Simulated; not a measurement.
# Si₂Cl (quartet): PBE, BLYP, r2SCAN, B97M-V, PBE0, B3LYP over vertical spin and charge gaps, def2-QZVPP

Aim: run Si₂Cl (quartet) with these functionals over vertical spin and charge gaps, and hold them against the top wave-function level at the same points.

Method: def2-QZVPP, all electrons in the functionals; program: unnamed code, Gaussian basis.

To be run: PBE, BLYP, r2SCAN, B97M-V, PBE0, B3LYP, at charge 0, quartet; charge 0, doublet; charge 0, sextet; charge 1, triplet; charge 1, quintet.

### 1 The geometry

The geometry is a PBE0/def2-TZVP stationary point (not a proven minimum).

3 atoms, charge 0, spin multiplicity 4.

Atoms are counted from 1 here; the program's logs count them from 0.

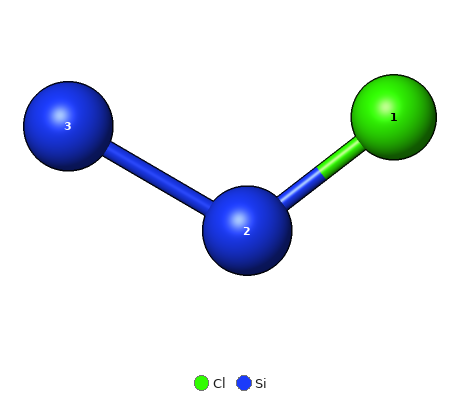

The geometry (chlorine green, silicon blue); atoms are numbered from 1 in the order of the file.

No dispersion term is added; B97M-V holds VV10 nonlocal correlation. B3LYP takes the VWN-RPA correlation.

The geometry shown and the zero of energy belong to the point charge 0, quartet. The yardstick, UCCSD(T), and other wave-function levels (R restricted, U unrestricted, valence and pair active spaces) come from earlier runs.

### 2 PBE, charge 0, quartet

Contents of in.yaml:

```yaml
crystal:
  periodic: [false, false, false]
  atoms:
    - {symbol: Cl, position_ang: [0.000000, -0.369686, 1.635032]}
    - {symbol: Si, position_ang: [0.000000, 0.849888, -0.046560]}
    - {symbol: Si, position_ang: [0.000000, -0.383225, -2.017380]}
basis:
  gaussian: {orbitals: "def2-QZVPP.json"}
magnetization: {spin_polarized: true, initial_magnetization: 3}
hamiltonian: {xc: {name: PBE}}
output: {orbitals: {seedname: orbitals}}
```

The run is started by

```
dft run in.yaml --threads 1 --pin off --events-out ev --progress --plain --max-ram 2393MiB
```

Log, cut to the lines that bear on the results:

```text
Functional definition: PBE
  name "PBE"
  cite "Perdew, Burke & Ernzerhof, Phys. Rev. Lett. 77, 3865 (1996) doi:10.1103/PhysRevLett.77.3865"
  parent pbe
[...]
1036 factors; their error is unknown
[...]
mean field -28264.39500773 eV, -1038.6973582392 hartree, gradient 3.0e-5 eV, S^2 3.753526; 3 other end points of the search recorded, 0 dependent functions left out
reference -28264.39504664 eV, -1038.6973596688 hartree; 24, 21 occupied and 186, 189 virtual orbitals, 1036 factors
Total energy: -28264.39504664 eV, -1038.6973596688 hartree
```

Run time: 7.5 s. Hardware: 1 thread of Intel Xeon 6975P-C, shared host; peak memory 0.49 GiB.

From the report: ⟨S²⟩ of the determinant 3.754 (pure quartet: 3.75).

### 3 PBE, charge 0, doublet

Edit in.yaml of step 2 so:

```diff
@@ -8,3 +8,3 @@
   gaussian: {orbitals: "def2-QZVPP.json"}
-magnetization: {spin_polarized: true, initial_magnetization: 3}
+magnetization: {spin_polarized: true, initial_magnetization: 1}
 hamiltonian: {xc: {name: PBE}}
```

Launched as before.

Log, cut to the lines that bear on the results:

```text
Functional definition: PBE
  name "PBE"
  cite "Perdew, Burke & Ernzerhof, Phys. Rev. Lett. 77, 3865 (1996) doi:10.1103/PhysRevLett.77.3865"
  parent pbe
[...]
1036 factors; their error is unknown
[...]
mean field -28264.45830032 eV, -1038.6996841987 hartree, gradient 5.4e-6 eV, S^2 1.305022; 16 other end points of the search recorded, 0 dependent functions left out
reference -28264.45833761 eV, -1038.6996855691 hartree; 23, 22 occupied and 187, 188 virtual orbitals, 1036 factors
Total energy: -28264.45833761 eV, -1038.6996855691 hartree
```

Wall time 49 s (1 thread of Intel Xeon 6975P-C, shared host); peak memory 0.63 GiB.

From the report: ⟨S²⟩ of the determinant 1.305 (pure doublet: 0.75). The determinant of PBE (⟨S²⟩ 1.31) is far from a pure spin state, so its energy mixes those of several spin states; that is harmless only where they are near-degenerate.

From charge 0, quartet: -6.1 kJ/mol.

### 4 PBE, charge 0, sextet

Edit in.yaml of step 3 so:

```diff
@@ -8,3 +8,3 @@
   gaussian: {orbitals: "def2-QZVPP.json"}
-magnetization: {spin_polarized: true, initial_magnetization: 1}
+magnetization: {spin_polarized: true, initial_magnetization: 5}
 hamiltonian: {xc: {name: PBE}}
```

Launched as before.

Log, cut to the lines that bear on the results:

```text
Functional definition: PBE
  name "PBE"
  cite "Perdew, Burke & Ernzerhof, Phys. Rev. Lett. 77, 3865 (1996) doi:10.1103/PhysRevLett.77.3865"
  parent pbe
[...]
1036 factors; their error is unknown
[...]
mean field -28260.86837296 eV, -1038.5677568015 hartree, gradient 2.9e-5 eV, S^2 8.752705; 4 other end points of the search recorded, 0 dependent functions left out
reference -28260.86841360 eV, -1038.5677582953 hartree; 25, 20 occupied and 185, 190 virtual orbitals, 1036 factors
Total energy: -28260.86841360 eV, -1038.5677582953 hartree
```

Run time: 11 s. Hardware: 1 thread of Intel Xeon 6975P-C, shared host; peak memory 0.51 GiB.

From the report: ⟨S²⟩ of the determinant 8.753 (pure sextet: 8.75).

From charge 0, quartet: +340.3 kJ/mol.

### 5 PBE, charge 1, triplet

Edit in.yaml of step 4 so:

```diff
@@ -8,3 +8,4 @@
   gaussian: {orbitals: "def2-QZVPP.json"}
-magnetization: {spin_polarized: true, initial_magnetization: 5}
+total_charge: 1
+magnetization: {spin_polarized: true, initial_magnetization: 2}
 hamiltonian: {xc: {name: PBE}}
```

The command is unchanged.

Log, cut to the lines that bear on the results:

```text
Functional definition: PBE
  name "PBE"
  cite "Perdew, Burke & Ernzerhof, Phys. Rev. Lett. 77, 3865 (1996) doi:10.1103/PhysRevLett.77.3865"
  parent pbe
[...]
1036 factors; their error is unknown
[...]
mean field -28256.80406531 eV, -1038.4183962506 hartree, gradient 2.5e-5 eV, S^2 2.013648; 4 other end points of the search recorded, 0 dependent functions left out
reference -28256.80410904 eV, -1038.4183978577 hartree; 23, 21 occupied and 187, 189 virtual orbitals, 1036 factors
Total energy: -28256.80410904 eV, -1038.4183978577 hartree
```

Wall time 13 s (1 thread of Intel Xeon 6975P-C, shared host); peak memory 0.54 GiB.

From the report: ⟨S²⟩ of the determinant 2.014 (pure triplet: 2.00).

From charge 0, quartet: +732.4 kJ/mol.

### 6 PBE, charge 1, quintet

Edit in.yaml of step 5 so:

```diff
@@ -9,3 +9,3 @@
 total_charge: 1
-magnetization: {spin_polarized: true, initial_magnetization: 2}
+magnetization: {spin_polarized: true, initial_magnetization: 4}
 hamiltonian: {xc: {name: PBE}}
```

Same command.

Log, cut to the lines that bear on the results:

```text
Functional definition: PBE
  name "PBE"
  cite "Perdew, Burke & Ernzerhof, Phys. Rev. Lett. 77, 3865 (1996) doi:10.1103/PhysRevLett.77.3865"
  parent pbe
[...]
1036 factors; their error is unknown
[...]
mean field -28254.37377240 eV, -1038.3290846333 hartree, gradient 4.1e-5 eV, S^2 6.003211; 7 other end points of the search recorded, 0 dependent functions left out
reference -28254.37381882 eV, -1038.3290863390 hartree; 24, 20 occupied and 186, 190 virtual orbitals, 1036 factors
Total energy: -28254.37381882 eV, -1038.3290863390 hartree
```

Run time: 16 s. Hardware: 1 thread of Intel Xeon 6975P-C, shared host; peak memory 0.58 GiB.

From the report: ⟨S²⟩ of the determinant 6.003 (pure quintet: 6.00).

From charge 0, quartet: +966.9 kJ/mol.

### 7 BLYP, charge 0, quartet

Edit in.yaml of step 6 so:

```diff
@@ -8,5 +8,3 @@
   gaussian: {orbitals: "def2-QZVPP.json"}
-total_charge: 1
-magnetization: {spin_polarized: true, initial_magnetization: 4}
-hamiltonian: {xc: {name: PBE}}
-output: {orbitals: {seedname: orbitals}}
+magnetization: {spin_polarized: true, initial_magnetization: 3}
+hamiltonian: {xc: {name: BLYP}}
```

Launched as before.

Log, cut to the lines that bear on the results:

```text
Functional definition: BLYP
  name "BLYP"
  cite "Becke, Phys. Rev. A 38, 3098 (1988) doi:10.1103/PhysRevA.38.3098"
  cite "Lee, Yang & Parr, Phys. Rev. B 37, 785 (1988) doi:10.1103/PhysRevB.37.785"
[...]
1036 factors; their error is unknown
[...]
mean field -28277.55289255 eV, -1039.1809015875 hartree, gradient 4.4e-5 eV, S^2 3.752742; 3 other end points of the search recorded, 0 dependent functions left out
reference -28277.55316816 eV, -1039.1809117160 hartree; 24, 21 occupied and 186, 189 virtual orbitals, 1036 factors
Total energy: -28277.55316816 eV, -1039.1809117160 hartree
```

Wall time 7.5 s (1 thread of Intel Xeon 6975P-C, shared host); peak memory 0.49 GiB.

From the report: ⟨S²⟩ of the determinant 3.753 (pure quartet: 3.75).

### 8 BLYP, charge 0, doublet

Edit in.yaml of step 7 so:

```diff
@@ -8,3 +8,3 @@
   gaussian: {orbitals: "def2-QZVPP.json"}
-magnetization: {spin_polarized: true, initial_magnetization: 3}
+magnetization: {spin_polarized: true, initial_magnetization: 1}
 hamiltonian: {xc: {name: BLYP}}
```

The command is unchanged.

Log, cut to the lines that bear on the results:

```text
Functional definition: BLYP
  name "BLYP"
  cite "Becke, Phys. Rev. A 38, 3098 (1988) doi:10.1103/PhysRevA.38.3098"
  cite "Lee, Yang & Parr, Phys. Rev. B 37, 785 (1988) doi:10.1103/PhysRevB.37.785"
[...]
1036 factors; their error is unknown
[...]
mean field -28277.70741046 eV, -1039.1865800160 hartree, gradient 2.8e-6 eV, S^2 1.169723; 12 other end points of the search recorded, 0 dependent functions left out
reference -28277.70768793 eV, -1039.1865902127 hartree; 23, 22 occupied and 187, 188 virtual orbitals, 1036 factors
Total energy: -28277.70768793 eV, -1039.1865902127 hartree
```

Wall time 39 s (1 thread of Intel Xeon 6975P-C, shared host); peak memory 0.63 GiB.

From the report: ⟨S²⟩ of the determinant 1.170 (pure doublet: 0.75).

From charge 0, quartet: -14.9 kJ/mol.

### 9 BLYP, charge 0, sextet

Edit in.yaml of step 8 so:

```diff
@@ -8,3 +8,3 @@
   gaussian: {orbitals: "def2-QZVPP.json"}
-magnetization: {spin_polarized: true, initial_magnetization: 1}
+magnetization: {spin_polarized: true, initial_magnetization: 5}
 hamiltonian: {xc: {name: BLYP}}
```

The command is unchanged.

Log, cut to the lines that bear on the results:

```text
Functional definition: BLYP
  name "BLYP"
  cite "Becke, Phys. Rev. A 38, 3098 (1988) doi:10.1103/PhysRevA.38.3098"
  cite "Lee, Yang & Parr, Phys. Rev. B 37, 785 (1988) doi:10.1103/PhysRevB.37.785"
[...]
1036 factors; their error is unknown
[...]
mean field -28273.68556957 eV, -1039.0387800892 hartree, gradient 5.8e-5 eV, S^2 8.752308; 4 other end points of the search recorded, 0 dependent functions left out
reference -28273.68584779 eV, -1039.0387903135 hartree; 25, 20 occupied and 185, 190 virtual orbitals, 1036 factors
Total energy: -28273.68584779 eV, -1039.0387903135 hartree
```

It took 13 s on 1 thread of Intel Xeon 6975P-C, shared host; peak memory 0.51 GiB.

From the report: ⟨S²⟩ of the determinant 8.752 (pure sextet: 8.75).

From charge 0, quartet: +373.1 kJ/mol.

### 10 BLYP, charge 1, triplet

Edit in.yaml of step 9 so:

```diff
@@ -8,3 +8,4 @@
   gaussian: {orbitals: "def2-QZVPP.json"}
-magnetization: {spin_polarized: true, initial_magnetization: 5}
+total_charge: 1
+magnetization: {spin_polarized: true, initial_magnetization: 2}
 hamiltonian: {xc: {name: BLYP}}
```

Launched as before.

Log, cut to the lines that bear on the results:

```text
Functional definition: BLYP
  name "BLYP"
  cite "Becke, Phys. Rev. A 38, 3098 (1988) doi:10.1103/PhysRevA.38.3098"
  cite "Lee, Yang & Parr, Phys. Rev. B 37, 785 (1988) doi:10.1103/PhysRevB.37.785"
[...]
1036 factors; their error is unknown
[...]
mean field -28270.23977261 eV, -1038.9121493865 hartree, gradient 5.7e-5 eV, S^2 2.009057; 6 other end points of the search recorded, 0 dependent functions left out
reference -28270.24007478 eV, -1038.9121604911 hartree; 23, 21 occupied and 187, 189 virtual orbitals, 1036 factors
Total energy: -28270.24007478 eV, -1038.9121604911 hartree
```

Wall time 14 s (1 thread of Intel Xeon 6975P-C, shared host); peak memory 0.54 GiB.

From the report: ⟨S²⟩ of the determinant 2.009 (pure triplet: 2.00).

From charge 0, quartet: +705.6 kJ/mol.

### 11 BLYP, charge 1, quintet

Edit in.yaml of step 10 so:

```diff
@@ -9,3 +9,3 @@
 total_charge: 1
-magnetization: {spin_polarized: true, initial_magnetization: 2}
+magnetization: {spin_polarized: true, initial_magnetization: 4}
 hamiltonian: {xc: {name: BLYP}}
```

Launched as before.

Log, cut to the lines that bear on the results:

```text
Functional definition: BLYP
  name "BLYP"
  cite "Becke, Phys. Rev. A 38, 3098 (1988) doi:10.1103/PhysRevA.38.3098"
  cite "Lee, Yang & Parr, Phys. Rev. B 37, 785 (1988) doi:10.1103/PhysRevB.37.785"
[...]
1036 factors; their error is unknown
[...]
mean field -28267.53300966 eV, -1038.8126776830 hartree, gradient 1.1e-5 eV, S^2 6.002558; 7 other end points of the search recorded, 0 dependent functions left out
reference -28267.53331214 eV, -1038.8126887989 hartree; 24, 20 occupied and 186, 190 virtual orbitals, 1036 factors
Total energy: -28267.53331214 eV, -1038.8126887989 hartree
```

Run time: 19 s. Hardware: 1 thread of Intel Xeon 6975P-C, shared host; peak memory 0.61 GiB.

From the report: ⟨S²⟩ of the determinant 6.003 (pure quintet: 6.00).

From charge 0, quartet: +966.8 kJ/mol.

### 12 r2SCAN, charge 0, quartet

Edit in.yaml of step 11 so:

```diff
@@ -8,4 +8,3 @@
   gaussian: {orbitals: "def2-QZVPP.json"}
-total_charge: 1
-magnetization: {spin_polarized: true, initial_magnetization: 4}
-hamiltonian: {xc: {name: BLYP}}
+magnetization: {spin_polarized: true, initial_magnetization: 3}
+hamiltonian: {xc: {name: r2SCAN}}
```

Same command.

Log, cut to the lines that bear on the results:

```text
Functional definition: r2SCAN
  name "r2SCAN"
  cite "Furness, Kaplan, Ning, Perdew & Sun, J. Phys. Chem. Lett. 11, 8208 (2020) doi:10.1021/acs.jpclett.0c02405"
  cite "Furness, Kaplan, Ning, Perdew & Sun, J. Phys. Chem. Lett. 11, 9248 (2020) doi:10.1021/acs.jpclett.0c03077"
  parent r2scan
[...]
1036 factors; their error is unknown
[...]
mean field -28274.98305564 eV, -1039.0864618228 hartree, gradient 1.2e-5 eV, S^2 3.758164; 3 other end points of the search recorded, 0 dependent functions left out
reference -28274.98307261 eV, -1039.0864624465 hartree; 24, 21 occupied and 186, 189 virtual orbitals, 1036 factors
Total energy: -28274.98307261 eV, -1039.0864624465 hartree
```

Wall time 15 s (1 thread of Intel Xeon 6975P-C, shared host); peak memory 0.54 GiB.

From the report: ⟨S²⟩ of the determinant 3.758 (pure quartet: 3.75).

### 13 r2SCAN, charge 0, doublet

Edit in.yaml of step 12 so:

```diff
@@ -8,3 +8,3 @@
   gaussian: {orbitals: "def2-QZVPP.json"}
-magnetization: {spin_polarized: true, initial_magnetization: 3}
+magnetization: {spin_polarized: true, initial_magnetization: 1}
 hamiltonian: {xc: {name: r2SCAN}}
```

The command is unchanged.

Log, cut to the lines that bear on the results:

```text
Functional definition: r2SCAN
  name "r2SCAN"
  cite "Furness, Kaplan, Ning, Perdew & Sun, J. Phys. Chem. Lett. 11, 8208 (2020) doi:10.1021/acs.jpclett.0c02405"
  cite "Furness, Kaplan, Ning, Perdew & Sun, J. Phys. Chem. Lett. 11, 9248 (2020) doi:10.1021/acs.jpclett.0c03077"
  parent r2scan
[...]
1036 factors; their error is unknown
[...]
mean field -28275.05028091 eV, -1039.0889323061 hartree, gradient 6.1e-6 eV, S^2 1.476377; 14 other end points of the search recorded, 0 dependent functions left out
reference -28275.05029775 eV, -1039.0889329250 hartree; 23, 22 occupied and 187, 188 virtual orbitals, 1036 factors
Total energy: -28275.05029775 eV, -1039.0889329250 hartree
```

It took 1.9 min on 1 thread of Intel Xeon 6975P-C, shared host; peak memory 0.68 GiB.

From the report: ⟨S²⟩ of the determinant 1.476 (pure doublet: 0.75). The determinant of r2SCAN (⟨S²⟩ 1.48) is far from a pure spin state, so its energy mixes those of several spin states; that is harmless only where they are near-degenerate.

From charge 0, quartet: -6.5 kJ/mol.

### 14 r2SCAN, charge 0, sextet

Edit in.yaml of step 13 so:

```diff
@@ -8,3 +8,3 @@
   gaussian: {orbitals: "def2-QZVPP.json"}
-magnetization: {spin_polarized: true, initial_magnetization: 1}
+magnetization: {spin_polarized: true, initial_magnetization: 5}
 hamiltonian: {xc: {name: r2SCAN}}
```

Same command.

Log, cut to the lines that bear on the results:

```text
Functional definition: r2SCAN
  name "r2SCAN"
  cite "Furness, Kaplan, Ning, Perdew & Sun, J. Phys. Chem. Lett. 11, 8208 (2020) doi:10.1021/acs.jpclett.0c02405"
  cite "Furness, Kaplan, Ning, Perdew & Sun, J. Phys. Chem. Lett. 11, 9248 (2020) doi:10.1021/acs.jpclett.0c03077"
  parent r2scan
[...]
1036 factors; their error is unknown
[...]
mean field -28271.85414460 eV, -1038.9714764632 hartree, gradient 5.7e-5 eV, S^2 8.755382; 0 other end points of the search recorded, 0 dependent functions left out
reference -28271.85416184 eV, -1038.9714770965 hartree; 25, 20 occupied and 185, 190 virtual orbitals, 1036 factors
Total energy: -28271.85416184 eV, -1038.9714770965 hartree
```

It took 7 s on 1 thread of Intel Xeon 6975P-C, shared host; peak memory 0.34 GiB.

From the report: ⟨S²⟩ of the determinant 8.755 (pure sextet: 8.75).

From charge 0, quartet: +301.9 kJ/mol.

### 15 r2SCAN, charge 1, triplet

Edit in.yaml of step 14 so:

```diff
@@ -8,3 +8,4 @@
   gaussian: {orbitals: "def2-QZVPP.json"}
-magnetization: {spin_polarized: true, initial_magnetization: 5}
+total_charge: 1
+magnetization: {spin_polarized: true, initial_magnetization: 2}
 hamiltonian: {xc: {name: r2SCAN}}
```

Launched as before.

Log, cut to the lines that bear on the results:

```text
Functional definition: r2SCAN
  name "r2SCAN"
  cite "Furness, Kaplan, Ning, Perdew & Sun, J. Phys. Chem. Lett. 11, 8208 (2020) doi:10.1021/acs.jpclett.0c02405"
  cite "Furness, Kaplan, Ning, Perdew & Sun, J. Phys. Chem. Lett. 11, 9248 (2020) doi:10.1021/acs.jpclett.0c03077"
  parent r2scan
[...]
1036 factors; their error is unknown
[...]
mean field -28267.27948412 eV, -1038.8033607913 hartree, gradient 3.8e-5 eV, S^2 2.055426; 6 other end points of the search recorded, 0 dependent functions left out
reference -28267.27950171 eV, -1038.8033614377 hartree; 23, 21 occupied and 187, 189 virtual orbitals, 1036 factors
Total energy: -28267.27950171 eV, -1038.8033614377 hartree
```

Wall time 29 s (1 thread of Intel Xeon 6975P-C, shared host); peak memory 0.59 GiB.

From the report: ⟨S²⟩ of the determinant 2.055 (pure triplet: 2.00).

From charge 0, quartet: +743.3 kJ/mol.

### 16 r2SCAN, charge 1, quintet

Edit in.yaml of step 15 so:

```diff
@@ -9,3 +9,3 @@
 total_charge: 1
-magnetization: {spin_polarized: true, initial_magnetization: 2}
+magnetization: {spin_polarized: true, initial_magnetization: 4}
 hamiltonian: {xc: {name: r2SCAN}}
```

Same command.

Log, cut to the lines that bear on the results:

```text
Functional definition: r2SCAN
  name "r2SCAN"
  cite "Furness, Kaplan, Ning, Perdew & Sun, J. Phys. Chem. Lett. 11, 8208 (2020) doi:10.1021/acs.jpclett.0c02405"
  cite "Furness, Kaplan, Ning, Perdew & Sun, J. Phys. Chem. Lett. 11, 9248 (2020) doi:10.1021/acs.jpclett.0c03077"
  parent r2scan
[...]
1036 factors; their error is unknown
[...]
mean field -28265.13123143 eV, -1038.7244139611 hartree, gradient 1.7e-5 eV, S^2 6.005801; 4 other end points of the search recorded, 0 dependent functions left out
reference -28265.13125009 eV, -1038.7244146468 hartree; 24, 20 occupied and 186, 190 virtual orbitals, 1036 factors
Total energy: -28265.13125009 eV, -1038.7244146468 hartree
```

Wall time 19 s (1 thread of Intel Xeon 6975P-C, shared host); peak memory 0.55 GiB.

From the report: ⟨S²⟩ of the determinant 6.006 (pure quintet: 6.00).

From charge 0, quartet: +950.6 kJ/mol.

### 17 B97M-V, charge 0, quartet

Edit in.yaml of step 16 so:

```diff
@@ -8,4 +8,3 @@
   gaussian: {orbitals: "def2-QZVPP.json"}
-total_charge: 1
-magnetization: {spin_polarized: true, initial_magnetization: 4}
-hamiltonian: {xc: {name: r2SCAN}}
+magnetization: {spin_polarized: true, initial_magnetization: 3}
+hamiltonian: {xc: {name: B97M-V}}
```

The command is unchanged.

Log, cut to the lines that bear on the results:

```text
Functional definition: B97M-V
  name "B97M-V"
  cite "Mardirossian & Head-Gordon, J. Chem. Phys. 142, 074111 (2015) doi:10.1063/1.4907719"
  cite "Becke, J. Chem. Phys. 107, 8554 (1997) doi:10.1063/1.475007"
  cite "Vydrov & Van Voorhis, J. Chem. Phys. 133, 244103 (2010) doi:10.1063/1.3521275"
  # Of w^i u^j: cxij and so on, Table III.
[...]
  gx(w, u) = cx00 + cx01*u + cx02*u^2 + (cx10 + cx11*u)*w
[...]
  gos(w, u) = cos00 + cos01*u + cos03*u^3 + cos10*w + cos32*w^3*u^2
[...]
      + integral(e_c_pw_mod_opposite_spin*gos(b97_w_opposite, b97_u_opposite)) + vv10(b, c)
1036 factors; their error is unknown
[...]
mean field -28269.84017050 eV, -1038.8974642798 hartree, gradient 4.4e-5 eV, S^2 3.756568; 3 other end points of the search recorded, 0 dependent functions left out
reference -28269.84022650 eV, -1038.8974663381 hartree; 24, 21 occupied and 186, 189 virtual orbitals, 1036 factors
Total energy: -28269.84022650 eV, -1038.8974663381 hartree
```

Run time: 22 s. Hardware: 1 thread of Intel Xeon 6975P-C, shared host; peak memory 0.61 GiB.

From the report: ⟨S²⟩ of the determinant 3.757 (pure quartet: 3.75).

### 18 B97M-V, charge 0, doublet

Edit in.yaml of step 17 so:

```diff
@@ -8,3 +8,3 @@
   gaussian: {orbitals: "def2-QZVPP.json"}
-magnetization: {spin_polarized: true, initial_magnetization: 3}
+magnetization: {spin_polarized: true, initial_magnetization: 1}
 hamiltonian: {xc: {name: B97M-V}}
```

The command is unchanged.

Log, cut to the lines that bear on the results:

```text
Functional definition: B97M-V
  name "B97M-V"
  cite "Mardirossian & Head-Gordon, J. Chem. Phys. 142, 074111 (2015) doi:10.1063/1.4907719"
  cite "Becke, J. Chem. Phys. 107, 8554 (1997) doi:10.1063/1.475007"
  cite "Vydrov & Van Voorhis, J. Chem. Phys. 133, 244103 (2010) doi:10.1063/1.3521275"
  # Of w^i u^j: cxij and so on, Table III.
[...]
  gx(w, u) = cx00 + cx01*u + cx02*u^2 + (cx10 + cx11*u)*w
[...]
  gos(w, u) = cos00 + cos01*u + cos03*u^3 + cos10*w + cos32*w^3*u^2
[...]
      + integral(e_c_pw_mod_opposite_spin*gos(b97_w_opposite, b97_u_opposite)) + vv10(b, c)
1036 factors; their error is unknown
[...]
mean field -28269.96346555 eV, -1038.9019952894 hartree, gradient 2.6e-6 eV, S^2 1.129382; 13 other end points of the search recorded, 0 dependent functions left out
reference -28269.96351895 eV, -1038.9019972520 hartree; 23, 22 occupied and 187, 188 virtual orbitals, 1036 factors
Total energy: -28269.96351895 eV, -1038.9019972520 hartree
```

Wall time 1.8 min (1 thread of Intel Xeon 6975P-C, shared host); peak memory 0.77 GiB.

From the report: ⟨S²⟩ of the determinant 1.129 (pure doublet: 0.75).

From charge 0, quartet: -11.9 kJ/mol.

(Continued in part 2 of 2.)
